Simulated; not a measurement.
**Single-point calculation of Pb$_{2}$O**

The run: single-point calculation of Pb$_{2}$O (Pn-3m, 6 atoms in the cell). Method and program: DFT PBEsol, scalar-relativistic, plane waves, PAW, no spin polarisation.

The structure derives from an entry of the Crystallography Open Database. It belongs to a series of runs on one base structure; here: bulk in the cell of the (1 1 0) plane. Figures and captions count atoms from 1; the log counts them from 0 in places.

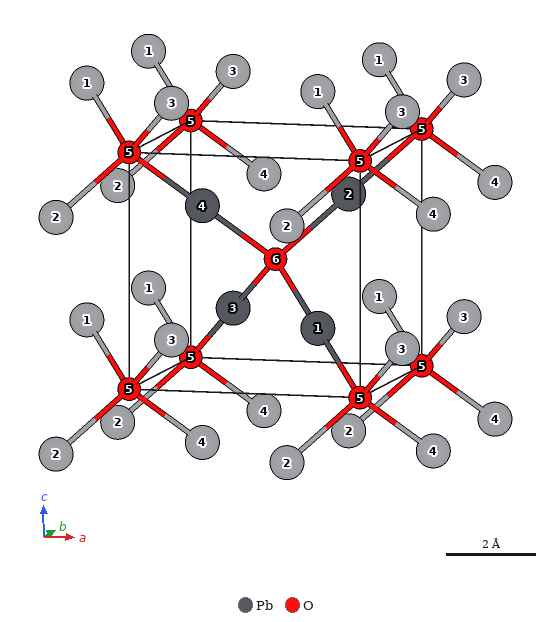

Fig. 1: The structure as given in the input (ball-and-stick view of the cell of the calculation, set on other vectors, seen slightly off an axis; neighbours outside the cell are drawn fainter; atoms are numbered from 1 in the order of the input). An atom can appear more than once, as a periodic image. Near neighbours in the periodic cell (some may lie outside the picture): Pb has 2 O at 2.33 Å; O has 4 Pb at 2.33 Å.

The input
```yaml
crystal:
  lattice:
    - [5.3800003225, 0.0, 0.0]
    - [0.0, 7.6084694217, 0.0]
    - [0.0, 3.8042347108, 3.8042347108]
  atoms:
    - { symbol: Pb, position: [0.75, 0.75, 0.5] }
    - { symbol: Pb, position: [0.75, 0.25, 0.5] }
    - { symbol: Pb, position: [0.25, 0.75, 0.0] }
    - { symbol: Pb, position: [0.25, 0.25, 0.0] }
    - { symbol: O, position: [0.0, 0.0, 0.0] }
    - { symbol: O, position: [0.5, 0.5, 0.0] }
basis:
  ecutwfc: 420
kpoints:
  mp_grid: { grid: [7, 5, 9] }
hamiltonian:
  xc: pbesol
scf:
  occupations: { method: gaussian, width: 0.1 }
output:
  forces: true
  stress: true
  eigenvalues: true
```

Hardware: 4 threads of Arm Neoverse V2, 24 GiB of memory available, shared host.

Launched with:
```bash
dft run input.yaml --threads 4 --pin off --max-ram 10240MiB --backend cpu --events-out ev --progress --plain --runs-dir out
```

The program's output
```
Warning: crystal.symmetry: narrowed to the stabiliser of the k-point mesh — unitary ops 48 → 4; excluded 44 operations that carry a point of the 7×5×9 mesh (shift [0, 0, 0]) off the mesh (the run samples exactly the mesh kpoints.mp_grid names, as under crystal.symmetry.detect: false, and its converged state has the mesh's symmetry, not the crystal's; ε∞, the Born charges and the force constants of a linear response (`dielectric:` by the response, `phonons.method: dfpt`) are averaged over those of the crystal's operations that the state keeps within a tolerance, where `mesh_tensors`, `unaveraged_element` or `gamma_mean_max_change_ev_ang2` stands beside them; a row that `dielectric.field_direction` solves alone is averaged likewise, with nothing beside; a Γ-centred mesh of equal divisions is mapped onto itself by every operation and keeps the whole group, as does a half-shifted one under kpoints.further_shifts: images)
Engine: dft, aarch64-unknown-linux-gnu
Pseudopotentials: kind: paw
Pseudopotential: Pb, paw, valence charge 14, recommended cutoff 420 eV (normal), Pb.paw
Pseudopotential: O, paw, valence charge 6, recommended cutoff 420 eV (normal), O.paw
Functional definition: PBEsol
  exchange = pbesol_x
  correlation = pbesol_c
Crystal: 6 atoms, lattice volume = 155.721 Å³
Basis set: ecut = 420 eV, 2969 PW (Γ), exchange–correlation on 72×108×72 points (8 copies of the dense FFT grid, shifted against one another)
Bands: 41, of which v1, the nominal top of the filled ones, is band 34 counted from 1 (33 counted from 0)
Symmetry: 4 space group operations
k-points: 92 of 315
Non-local potential: Pb, projectors of the file, l = 0: 2, l = 1: 2, l = 2: 2, l = 3: 2
Non-local potential: O, projectors of the file, l = 0: 2, l = 1: 2, l = 2: 1
PAW form: soft (Blöchl's): semilocal exchange-correlation on the pseudo side does not see the compensation charge
PAW frozen core: Pb, regenerated for the run's functional, and the local potential with it (the file was generated under x = pbe(κ = 0.804, μ = 0.2195149727645171), c = pbe(β = 0.06672455060314922))
PAW frozen core: O, regenerated for the run's functional, and the local potential with it (the file was generated under x = pbe(κ = 0.804, μ = 0.2195149727645171), c = pbe(β = 0.06672455060314922))
PAW one-centre angular grid: Pb, 590 points (default); XC on 64 Gauss nodes
PAW one-centre angular grid: O, 110 points (default); XC on 64 Gauss nodes
Initial density: superposition of atomic densities (neutral atoms: chi_scale 0, normalization atom), corrected by the library's trained network
Initial wavefunctions: pseudopotential atomic-orbital guess
Functional: x = pbesol(κ = 0.804, μ = 0.12345679012345678), c = pbesol(β = 0.046)
SCF iter   1: F=—  HF=-48138.623015 eV  |F-HF|=—  |Δ(HF+E_count)|=         —  Δρ=1.54e-2  dr2=3.77e-1  ethr=1.77e-3  ⟨swp⟩=8.6  Hψ=18114  notcnv=0
preconditioner: auto → Kerker (q_TF=auto, 2.376 Å⁻¹)  [metal: Δε(μ)=0.014 eV  Ē_g=14.818 eV  σ=0.100 eV  W_gap=0.08  n_scr=32 (ndim 8)  ℏωp=24.5 eV  f_vac=0.009  D(μ)=2.07/eV (n_scr^D=6)]
SCF iter   2: F=—  HF=-48138.569857 eV  |F-HF|=—  |Δ(HF+E_count)|=   5.32e-2  Δρ=5.64e-3  dr2=5.94e-2  ethr=5.54e-4  ⟨swp⟩=1.9  Hψ=4759  notcnv=0  defer=83
SCF iter   3: F=—  HF=-48138.561931 eV  |F-HF|=—  |Δ(HF+E_count)|=   7.93e-3  Δρ=1.07e-3  dr2=1.84e-3  ethr=8.73e-5  ⟨swp⟩=2.0  Hψ=4295  notcnv=0  defer=83
SCF iter   4: F=—  HF=-48138.562321 eV  |F-HF|=—  |Δ(HF+E_count)|=   3.89e-4  Δρ=2.27e-4  dr2=1.05e-4  ethr=2.70e-6  ⟨swp⟩=2.1  Hψ=4567  notcnv=0  defer=83
SCF iter   5: F=—  HF=-48138.562380 eV  |F-HF|=—  |Δ(HF+E_count)|=   5.88e-5  Δρ=8.05e-5  dr2=1.61e-5  ethr=1.55e-7  ⟨swp⟩=2.1  Hψ=5101  notcnv=0  defer=83
SCF iter   6: F=—  HF=-48138.562430 eV  |F-HF|=—  |Δ(HF+E_count)|=   5.01e-5  Δρ=1.65e-5  dr2=4.40e-7  ethr=2.37e-8  ⟨swp⟩=2.0  Hψ=4521  notcnv=0  defer=85
SCF iter   7: F=-48138.562430 eV  HF=-48138.562430 eV  |F-HF|=4.67e-9  |Δ(HF+E_count)|=   2.24e-7  Δρ=2.99e-6  dr2=1.40e-8  ethr=1.47e-10  ⟨swp⟩=11.0  Hψ=19191  notcnv=0
SCF 1 converged in 7 iterations: F = -48138.562430 eV  dr2 = 1.40e-8
  greatest PAW one-centre occupation: 0.984 electrons in one spin orbital (limit 2), on the Pb atom at site 1 (counted from 0), in its partial waves of l = 2
```

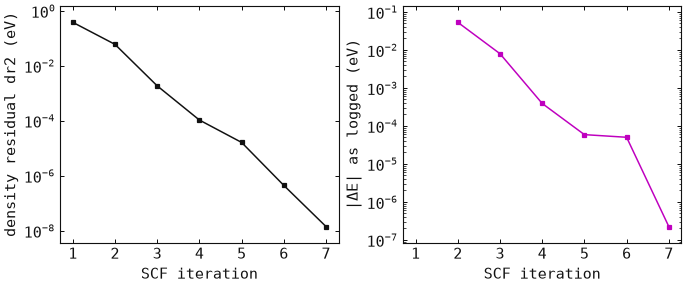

Fig. 2: Convergence of the self-consistent field: density residual dr2 and size of the energy change against the SCF iteration. The residual falls at every step.

```
SCF converged after 7 iterations
Free energy (F): -48138.562430 eV
Harris-Foulkes:  -48138.562430 eV  (|F-HF|=4.67e-9)
Internal energy: -48138.553004 eV  (E = F + TS)
E sigma→0 (E₀):  -48138.557717 eV
Entropy (-TS):   -0.009426 eV (-1.571 meV/atom)
Fermi energy:    8.042034 eV
--- Per-component energies (eV) ---
  E_band       = -269.252924
  E_kinetic    = 1499.181599
  E_local      = -5406.022142  (includes V_loc(G=0)·N_el)
  E_nonlocal   = 1507.257414
  E_hartree    = 2127.487496
  E_xc         = -1018.590596
  E_vxc        = -713.663848  (∫ρ·V_xc dr)
  E_paw        = -41326.533043  (= ΣΔE_a)
  E_vpaw       = -1410.981200  (= ΣTr[D̂ρ^β])
  E_aug_tail   = 0.004920  (compensation charges beyond the density's cutoff)
  E_ewald      = -5521.657694
  E_core_change = 0.319042  (= ΣΔE_core)
  E_smearing   = -0.009426  (= −TS)
  E_closure    = 0.000000  (closes the sum)
  Σ components = -48138.562430   (vs F -48138.562430, Δ=0.00e0)
--- Forces (eV/Å), atoms counted from 1 ---
  atom   1  Pb    -0.00000000     0.00000000     0.00000000
  atom   2  Pb    -0.00000000     0.00000000    -0.00000000
  atom   3  Pb     0.00000000     0.00000000     0.00000000
  atom   4  Pb    -0.00000000     0.00000000     0.00000000
  atom   5  O      0.00720679     0.00000000     0.00000000
  atom   6  O     -0.00720679    -0.00000000    -0.00000000
  max |Σ_I F_I| component: 0.00e0 eV/Å
--- Stress (GPa, compression-positive) ---
       -0.164385      -0.000000      -0.000000
       -0.000000      -0.108065      -0.000077
       -0.000000      -0.000077      -0.120958
  P = ⅓ Tr σ = -0.1311 GPa (-1.311 kbar)
--- Band table (eV; the first three rows and the last of 92) ---
  k-point 0: bands = ["-10.4921", "-9.3028", "-8.4156", "-8.4152", "-8.3613", "-8.3609", "-8.3608", "-8.3085", "-8.3085", "-8.3079", "-8.2262", "-8.2262", "-8.2262", "-8.2063", "-8.2056", "-8.1230", "-8.1229", "-8.1224", "-8.1117", "-8.1110", "-8.1110", "-7.1215", "-0.0959", "0.6115", "0.6116", "0.6116", "4.1310", "4.1315", "4.1316", "5.9583", "5.9604", "7.4812", "7.4814", "7.4818", "10.1344", "10.1363", "10.1363", "10.6880", "13.4995", "13.4997", "13.5008"]
  k-point 1: bands = ["-10.4474", "-9.4387", "-8.4078", "-8.4057", "-8.3567", "-8.3548", "-8.3538", "-8.3009", "-8.2982", "-8.2734", "-8.2364", "-8.2315", "-8.2309", "-8.2079", "-8.2034", "-8.1294", "-8.1292", "-8.1235", "-8.1173", "-8.1137", "-8.0194", "-7.1488", "-0.1415", "0.4580", "0.6282", "0.6301", "4.1363", "4.1480", "4.2974", "6.1705", "6.2746", "7.1712", "7.3617", "7.3976", "9.6594", "10.0910", "10.1488", "10.8886", "12.4040", "12.9491", "13.3201"]
  k-point 2: bands = ["-10.3277", "-9.6951", "-8.3875", "-8.3836", "-8.3461", "-8.3447", "-8.3346", "-8.2853", "-8.2748", "-8.2591", "-8.2546", "-8.2463", "-8.2446", "-8.2117", "-8.1917", "-8.1524", "-8.1494", "-8.1451", "-8.1340", "-8.1204", "-7.7705", "-7.2236", "-0.2493", "0.1262", "0.6975", "0.7160", "4.1351", "4.1881", "4.6473", "6.3478", "6.9096", "6.9615", "7.0868", "7.2074", "8.8404", "10.0088", "10.3930", "11.0552", "11.2390", "12.6411", "13.0190"]
  k-point 91: bands = ["-10.2136", "-9.8689", "-8.3530", "-8.3520", "-8.3340", "-8.3311", "-8.3119", "-8.3025", "-8.2753", "-8.2746", "-8.2453", "-8.2452", "-8.2376", "-8.2311", "-8.1987", "-8.1874", "-8.1855", "-8.1572", "-8.1390", "-8.1372", "-7.6139", "-7.2065", "-0.3490", "-0.3406", "0.5605", "1.3937", "4.0777", "4.1571", "4.4527", "5.5031", "6.8337", "6.8428", "7.7344", "7.7888", "8.7354", "9.8085", "10.3291", "10.7157", "11.4622", "12.4165", "12.4931"]
```

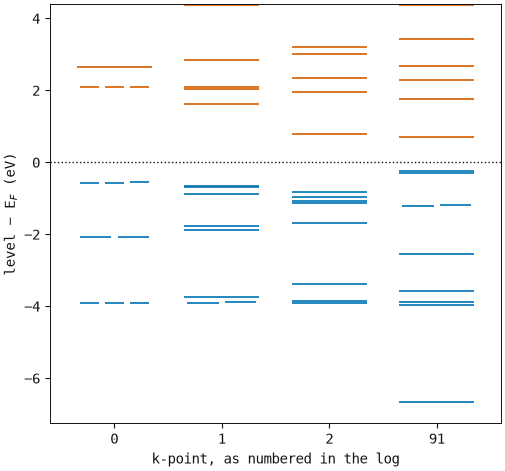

Fig. 3: Kohn–Sham levels near the Fermi level (dotted) at the few k-points that the log prints; levels within 0.02 eV of each other stand side by side. The system is metallic on the full mesh.

Summary

```csv
quantity,value
outcome,converged
space group (tolerance 0.01 Å),Pn-3m (224)
electrons treated,68
free energy,−48138.5624 eV
Fermi energy,8.042 eV
gap on the k-point mesh,none (metallic)
pressure,−0.13 GPa
largest force (length of the vector),0.007 eV/Å
wall time,6.8 s (CPU time 26 s)
peak memory,0.74 GiB
```

Notes

Warnings of the run: the k-point mesh lowers the symmetry that the run can use. Spin–orbit coupling is left out, which matters for Pb.
